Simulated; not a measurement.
## From J_ij to an ordering temperature, by hand: LiMnF4

Task: from a short table of exchange couplings for LiMnF4, derive the molecular field and what follows from it.

Program: an electronic-structure code. Level of theory: PBE with U = 4 eV on Mn d; plane-wave spin-polarised DFT, collinear, default PAW files, exchange couplings from one run's states. Results are calculated unless marked as measured.

In doubt: couplings from runs with rigid moments are approximate, which bears on exchange couplings and what follows from them.

### 1. Set-up

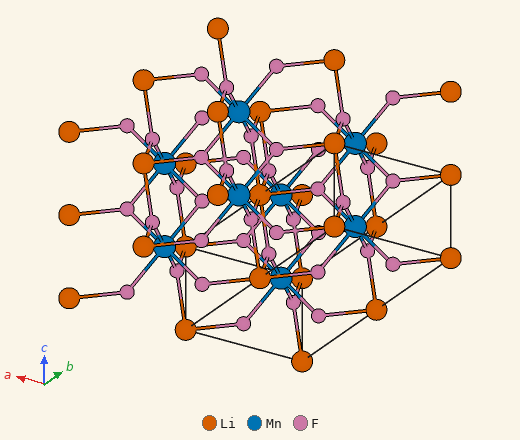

Start, viewed from a free direction; lithium orange, manganese blue, fluorine pink. 2×1×2 cells are drawn. Some periodic images of atoms are drawn too.

### 2. The couplings

input.yaml

```yaml
crystal:
  lattice:
    - [3.11572678, -3.25370924, 0.0]
    - [6.23145356, 6.50741848, 0.0]
    - [0.0, 0.0, 3.10680929]
  atoms:
    - { symbol: Li, position: [0.0, 0.0, 0.0] }
    - { symbol: Li, position: [0.0, 0.5, 0.0] }
    - { symbol: Mn, position: [0.5, 0.25, 0.5], spin: 3.2 }
    - { symbol: Mn, position: [0.5, 0.75, 0.5], spin: -3.2 }
    - { symbol: F, position: [0.69640434, 0.15179783, 0.0] }
    - { symbol: F, position: [0.69640434, 0.65179783, 0.0] }
    - { symbol: F, position: [0.30359566, 0.34820217, 0.0] }
    - { symbol: F, position: [0.30359566, 0.84820217, 0.0] }
    - { symbol: F, position: [0.20888689, 0.104443445, 0.5] }
    - { symbol: F, position: [0.20888689, 0.604443445, 0.5] }
    - { symbol: F, position: [0.79111311, 0.395556555, 0.5] }
    - { symbol: F, position: [0.79111311, 0.895556555, 0.5] }
magnetization:
  spin_polarized: true
kpoints:
  mp_grid: { grid: [6, 3, 8] }
  band_path:
    path:
      - [0.0, 0.0, 0.0]
      - [0.0, 0.0, -0.5]
      - [0.0, 0.5, -0.5]
      - [0.0, 0.5, 0.0]
      - [0.0, 0.0, 0.0]
      - [-0.5, 0.5, 0.0]
      - [-0.5, 0.5, -0.5]
    npoints: 11
hamiltonian:
  xc: pbe
  hubbard:
    sites: [{ species: Mn, l: d, u_eff: 4.0, starting_ns: occupation_matrices }]
    projectors: ortho-atomic
scf:
  occupations: { method: fermi_dirac, width: 0.02 }
  lower_state_search: "off"
output:
  write_bands: true
  eigenstates:
    nscf_kmesh: { grid: [6, 3, 8] }
    top_band: c92
    exchange_couplings: { magnetic: [{ species: Mn }], moments: constrained }
checkpoint:
  read: ground.run
```

Started as:

```
$ dft run input.yaml --threads 4 --pin off --max-ram 8192MiB --backend cpu --events-out ev --progress --plain --runs-dir out
```

Numbers of over 12 decimals in the logs are rounded to 6 here.

Output:

```text
[...]
k-point 0 ↑: bands = [... 42 lower, 2.2579, 2.4449, 2.5875, 4.2324, 5.9463, 8.0084, 8.2579, 8.4240, ... 12 higher]
  k-point 1 ↑: bands = [... 42 lower, 2.2612, 2.4296, 2.5691, 4.0157, 5.9772, 8.1791, 8.2614, 8.3996, ... 12 higher]
  k-point 2 ↑: bands = [... 42 lower, 2.1182, 2.4560, 2.5589, 3.6306, 6.0165, 8.2716, 8.3313, 8.4864, ... 12 higher]
  k-point 49 ↓: bands = [... 42 lower, 2.1926, 2.2527, 2.6031, 3.4089, 6.2125, 8.1783, 8.2120, 8.4628, ... 12 higher]
Occupation matrices written to <dir>
[key lines of the parts left out:]
SCF converged after 14 iterations
Magnetization: 0.0000 μB (46.0000 up, 46.0000 down)
Free energy (F): -14679.786402 eV
Fermi energy:    4.998132 eV
```

Run time: 3.6 min. Hardware: 4 threads of Intel Xeon Platinum 8559C (Emerald Rapids), shared host; peak memory 1.9 GiB; 14 min of CPU time.

This run about the antiferromagnetic state, at constrained moments, gave the couplings below. The convention is E = −Σ J_ij e_i·e_j over ordered pairs of unit vectors, so every pair counts twice and J > 0 favours parallel moments. The Mn atoms that carry the moments see the same couplings, so one of them stands for all; s is +1 for neighbours whose moment is parallel in this state and −1 for opposed ones.

| distance (Å) | neighbours z | s | J (meV) |
| --- | --- | --- | --- |
| 3.11 | 2 | +1 | 5.13 |
| 4.50 | 2 | +1 | 0.00485 |
| 4.50 | 2 | -1 | -0.0159 |

Shells beyond 4.50 Å are left out: from this cut on the running sum stays, over the next shells, within 2.5 % of the sum out to 11.7 Å, so closeness to the program's value is partly built in; the exercise shows the formula.

### 3. Mean-field temperature

In mean field each spin sees h = 2 J₀ m along its own direction, with J₀ = Σ z s J (the 2 comes from counting each pair twice). For classical unit spins m = coth x − 1/x with x = h/k_BT, which is x/3 for small x, so order sets in at k_BT = 2 J₀/3.

| distance (Å) | z × s × J | term (meV) | running J₀ (meV) | 2 J₀/3k_B (K) |
| --- | --- | --- | --- | --- |
| 3.11 | 2 × (+1) × (5.13) | 10.3 | 10.3 | 79.4 |
| 4.50 | 2 × (+1) × (0.00485) | 0.0097 | 10.3 | 79.5 |
| 4.50 | 2 × (-1) × (-0.0159) | 0.0318 | 10.3 | 79.7 |

With k_B = 0.08617 meV/K: T = 2 × 10.30 / (3 × 0.08617) = 79.7 K. The program, summing all shells, gives 81.2 K.

### 4. A check against total energies

The energy of a collinear order is −Σ z s J a spin, with the signs s of that order. Summed by program over every pair out to 11.7 Å, against the free energies of self-consistent runs at a smearing of 0.02 eV (meV a magnetic atom, above «antiferro q=(0,1/2,0) +−»; q in fractions of the reciprocal vectors of the smallest cell):

| typed order | from the couplings | self-consistent | largest moment (μB) |
| --- | --- | --- | --- |
| ferro + | 0.519 | 0.446 | 3.25 |
| antiferro q=(1/2,1/2,0) +− | 0.789 | 0.712 | 3.25 |
| antiferro q=(0,1/2,1/2) +− | 20.5 | 15.5 | 3.24 |
| antiferro q=(1/2,1/2,1/2) +− | 21.0 | 15.8 | 3.24 |
| antiferro q=(0,0,1/2) +− | 21.3 | 16.1 | 3.24 |

### 5. What came out

```json
{"J₀ from the table": "10.3 meV", "mean-field temperature by hand": "79.7 K", "mean-field temperature of the program": "81.2 K"}
```

In words: The table gives J₀ = 10.3 meV and a mean-field temperature of 79.7 K, 1.9 % from the program's value. Summed by distance, the neighbours at 3.11 Å support the order most, with 10.3 meV. The couplings miss the energies of the other orders by up to 33 %; leaving out the last 1 Å of pairs moves the sums by under 0.01 meV. Fluctuations lower the estimate: 13.8 K by Tyablikov, against 81.2 K in mean field.

**Limits.** In sibling runs with other settings (the kind of rotation and strain; 7 of 7 at rigid moments) this order is in none of them the lowest by its couplings. This exercise is set only for crystals whose listed pairs give the program's mean-field value within 4 %, so that agreement is no test of the method. Temperatures are for classical spins of fixed length. The cell is a computed entry of a database, at its computed volume; whether it is the phase that this substance takes at low temperature was not checked, so the results belong to this structure alone. Left out of this account: 2 Monte Carlo runs that failed a check (kept pairs that miss the full mean field or do not join the spins in all directions, a cold end out of equilibrium, or a doubtful anisotropy). The program's own search for lower states was off in the run that this rests on.

[Logs and program files are shortened in this print: banners, set-up blocks, solver, clock and traceback lines can be left out without a mark of their own.]

[Logs are printed without paths, hosts, clocks, repeated set-up lines and the standing remarks that a program may print on its own settings, such as how far it seeks lower states.]

[Hosts, paths, dates, database ids (printed as entryN), source tags and the programs' standing remarks are cut or masked in the printed files.]

[Where a cell is said to come from a database of computed structures, the database is the Materials Project.]
